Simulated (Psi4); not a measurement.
**SO2F2 (sulfuryl fluoride): r2SCAN/6-311+G(d,p)**

What is the vertical singlet–triplet gap of SO2F2 (sulfuryl fluoride) at r2SCAN/6-311+G**? 

Program for the calculation: Psi4 1.11.

1 further run of the same task is left out (set aside as unsound or not needed).

**What was measured.**

From NIST CCCBDB, for the gas: dipole moment 1.12 D.

The runs below are set against these values where they give the same quantity.

**1. The system as given**

The species is SO2F2 (5 atoms), meant as a singlet with charge 0. SMILES: `O=S(=O)(F)F`. Geometry: relaxed at PBE0-D4/def2-TZVP.

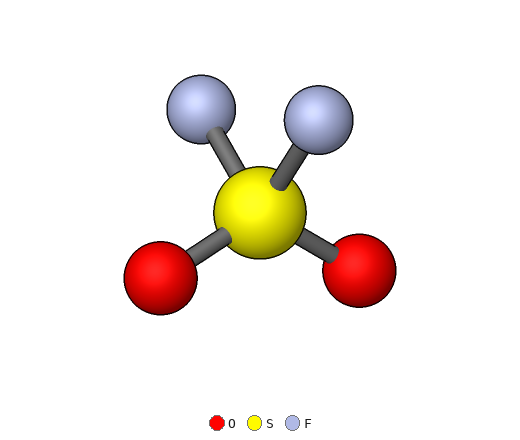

The structure, seen from a chosen angle (oxygen red, sulfur yellow, fluorine light blue).

**2. A single-point energy at r2SCAN/6-311+G(d,p)**

Input file job.py:

```python
import psi4

psi4.set_memory('1600 MB')
psi4.set_num_threads(1)
psi4.set_output_file('f2o2s.out', False)

geom = psi4.geometry("""
0 1
O     -0.388200    -0.151100     1.421700
S      0.070900    -0.096900     0.095900
O      1.129600    -0.862200    -0.418700
F     -1.140900    -0.267600    -0.837400
F      0.328600     1.377800    -0.261400
units angstrom
symmetry c1
""")

options = {'basis': '6-311+G**', 'puream': True, 'e_convergence': 1e-09, 'd_convergence': 1e-08, 'scf_type': 'pk', 'dft_radial_points': 99, 'dft_spherical_points': 590}
psi4.set_options(options)

result = psi4.energy('R2SCAN')
print(f'total energy {result:.8f} hartree = {result * 27.211386:.5f} eV')
```

Launch:

```sh
python job.py
```

f2o2s.out:

```text
[...]
  Running in c1 symmetry.
[...]
  Nuclear repulsion =  291.836081150759412
[...]
  Multiplicity = 1
[...]
  Nalpha       = 25
  Nbeta        = 25
[...]
    Number of basis functions: 118
[...]
   @RKS iter   1:  -747.84918981455428    8.54041e-01   8.77703e-03 ADIIS/DIIS
[...]
   @RKS iter  13:  -748.19556067151780   -5.68434e-13   3.20967e-10 DIIS
[...]
    Orbital Energies [Eh]
    ---------------------
    Doubly Occupied:
       1A    -88.861923     2A    -24.588461     3A    -24.588444
       4A    -19.024924     5A    -19.024909     6A     -8.153814
       7A     -6.099922     8A     -6.098861     9A     -6.095171
      10A     -1.342693    11A     -1.268858    12A     -1.142873
      13A     -1.078661    14A     -0.710203    15A     -0.629727
      16A     -0.560672    17A     -0.547793    18A     -0.500595
      19A     -0.491432    20A     -0.469909    21A     -0.455033
      22A     -0.415012    23A     -0.401825    24A     -0.362509
      25A     -0.346421
[...]
  @RKS Final Energy:  -748.19556067151780
   => Energetics <=
    Nuclear Repulsion Energy =            291.8360811507594121
    One-Electron Energy =               -1612.6338279040928683
    Two-Electron Energy =                 636.4468271653159945
    DFT Exchange-Correlation Energy =     -63.8446410835003206
    Empirical Dispersion Energy =           0.0000000000000000
    VV10 Nonlocal Energy =                  0.0000000000000000
    Total Energy =                       -748.1955606715177964
[...]
 Multipole Moments:
 ------------------------------------------------------------------------------------
     Multipole            Electronic (a.u.)      Nuclear  (a.u.)        Total (a.u.)
 ------------------------------------------------------------------------------------
 L = 1.  Multiply by 2.5417464519 to convert [e a0] to [Debye]
 Dipole X            :         -0.9188478            0.7479968           -0.1708509
 Dipole Y            :          1.2557463           -1.0223140            0.2334323
 Dipole Z            :         -1.2431268            1.0118444           -0.2312824
 Magnitude           :                                                    0.3703677
[...]
```

On the terminal:

```text
total energy -748.19556067 hartree = -20359.43820 eV
```

Run time: 22 s. Hardware: 1 thread of Intel Xeon 6975P-C (Granite Rapids), shared host; peak memory 0.71 GiB.

**3. The triplet: energy and forces at U-r2SCAN/6-311+G(d,p)**

Input file calc.in:

```
memory 1600 MB

molecule molecule1 {
  0 3
  O     -0.73359168    -0.28553762     2.68662363
  S      0.13398158    -0.18311446     0.18122474
  O      2.13463463    -1.62932186    -0.79122833
  F     -2.15598854    -0.50569071    -1.58245666
  F      0.62096400     2.60366465    -0.49397441
  units bohr
  symmetry c1
  no_reorient
  no_com
}

set {
  basis 6-311+G**
  reference uks
  puream true
  e_convergence 1e-09
  d_convergence 1e-08
  scf_type pk
  dft_radial_points 99
  dft_spherical_points 590
  maxiter 100
}

e, wfn = gradient("r2scan", return_wfn=True)
oeprop(wfn, "QUADRUPOLE", "MULLIKEN_CHARGES", "LOWDIN_CHARGES")
```

Launch:

```sh
psi4 -i calc.in -o calc.out -n 1
```

calc.out, shortened:

```text
[...]
  Running in c1 symmetry.
[...]
  Nuclear repulsion =  291.836081374620903
[...]
  Multiplicity = 3
[...]
  Nalpha       = 26
  Nbeta        = 24
[...]
    Number of basis functions: 118
[...]
   @UKS iter   1:  -747.66406089560189    1.03917e+00   7.31743e-03 DIIS/ADIIS
[...]
   @UKS iter  16:  -747.91159721056579   -3.86535e-12   9.92326e-09 DIIS
[...]
   @S^2 Observed:                2.009037965E+00
[...]
  @UKS Final Energy:  -747.91159721056579
   => Energetics <=
    Nuclear Repulsion Energy =            291.8360813746209033
    One-Electron Energy =               -1611.8349984887372557
    Two-Electron Energy =                 635.8890076715103987
    DFT Exchange-Correlation Energy =     -63.8016877679596845
    Empirical Dispersion Energy =           0.0000000000000000
    VV10 Nonlocal Energy =                  0.0000000000000000
    Total Energy =                       -747.9115972105657875
[...]
  -Total Gradient:
     Atom            X                  Y                   Z
    ------   -----------------  -----------------  -----------------
       1        0.051260956800     0.014018022404    -0.170667099056
       2        0.008415201814    -0.011594045975     0.011418875327
       3       -0.135851085815     0.101685248305     0.056207971466
       4        0.091867686484     0.007952041800     0.072677048685
       5       -0.015505996098    -0.112314149203     0.030606662027
[...]
 Multipole Moments:
 ------------------------------------------------------------------------------------
     Multipole            Electronic (a.u.)      Nuclear  (a.u.)        Total (a.u.)
 ------------------------------------------------------------------------------------
 L = 1.  Multiply by 2.5417464519 to convert [e a0] to [Debye]
 Dipole X            :          0.4510636           -0.4631720           -0.0121084
 Dipole Y            :         -0.6168816            0.6330583            0.0161767
 Dipole Z            :          0.6089629           -0.6251214           -0.0161585
 Magnitude           :                                                    0.0258727
 L = 2.  Multiply by 1.3450342976 to convert [e a0^2] to [Debye ang]
 Quadrupole XX       :       -113.1607332           86.3507369          -26.8099962
 Quadrupole XY       :          2.1176046           -2.1774457           -0.0598411
[...]
  Mulliken Charges: (a.u.)
   Center  Symbol    Alpha    Beta     Spin     Total
[...]
```

Run time: 44 s. Hardware: 1 thread of Intel Xeon 6975P-C (Granite Rapids), shared host; peak memory 0.72 GiB.

**4. Outcome**

At r2SCAN/6-311+G**:

| quantity | value |
| --- | --- |
| singlet: total energy | -748.19556 Eh |
| singlet: dipole moment | 0.94 D |
| singlet: HOMO energy | -9.43 eV |
| singlet: LUMO energy | -1.30 eV |
| singlet: HOMO–LUMO gap | 8.12 eV |
| triplet: total energy | -747.91160 Eh |
| triplet: dipole moment | 0.07 D |
| triplet: HOMO energy (highest over α and β) | -2.35 eV |
| triplet: ⟨S²⟩ | 2.009 |
| triplet: largest force on an atom | 9.192 eV/Å |
| vertical energy of the triplet above the singlet | 7.727 eV |

In words: At this shape the triplet lies 7.73 eV (746 kJ/mol) above the singlet. At r2SCAN/6-311+G**: The measured dipole moment is 1.12 D (NIST CCCBDB); the computed value is 0.18 D (16 %) too low.
